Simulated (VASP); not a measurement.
# Density of states of WC

Qusongite (WC) (space group P6̄m2, No. 187), a = 2.897 Å and c = 2.828 Å. Computed with PBEsol in VASP (13 × 13 × 12 k-points). The cell was relaxed with PBEsol. Zero is the Fermi level.

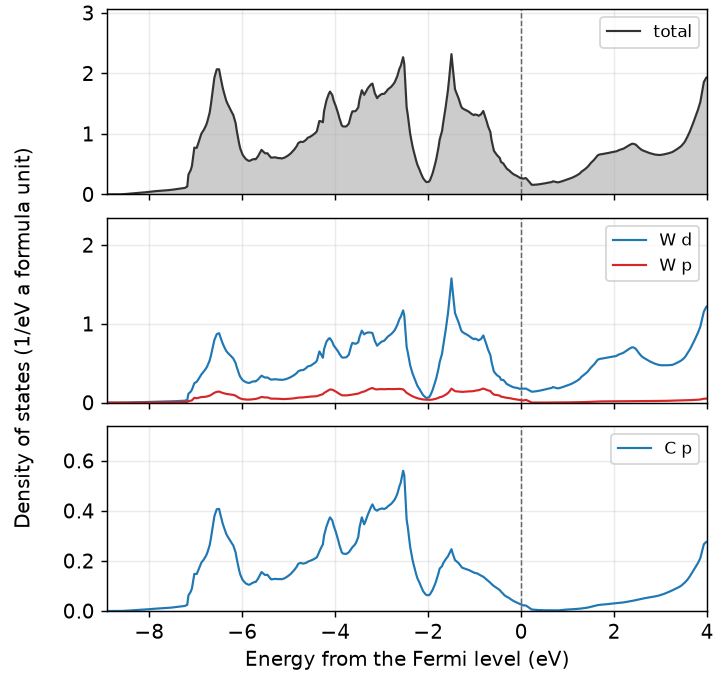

At the Fermi level there are 0.27 states per eV and formula unit; within 0.3 eV of it the states are mostly W d (about 65 %). That is little beside the 1.0 that the 2 eV below average. By $\gamma = \pi^2 k_B^2 N(E_F)/3$ this means an electronic heat capacity of 0.63 mJ/(mol K²) times the temperature, before electron–phonon coupling raises it. From about −8.4 eV up to zero the filled states follow one another without a break and hold 8 electrons a formula unit; taken together they are mainly W d (about 50 %). The run's other 2 electrons a formula unit lie deeper. The curves by orbital and the shares of the total count only what lies inside spheres round the atoms; the rest lies between them. The run leaves out spin–orbit coupling, which for W splits and shifts bands noticeably. WC is reported in other crystal structures too.

Cost of the run (VASP, SCF and DOS, PBEsol, WC, 2 atoms, k-mesh 13×13×12, cutoff 520 eV): 21 s of wall time on 2 MPI ranks of Intel Xeon Platinum 8488C (Sapphire Rapids), shared host.
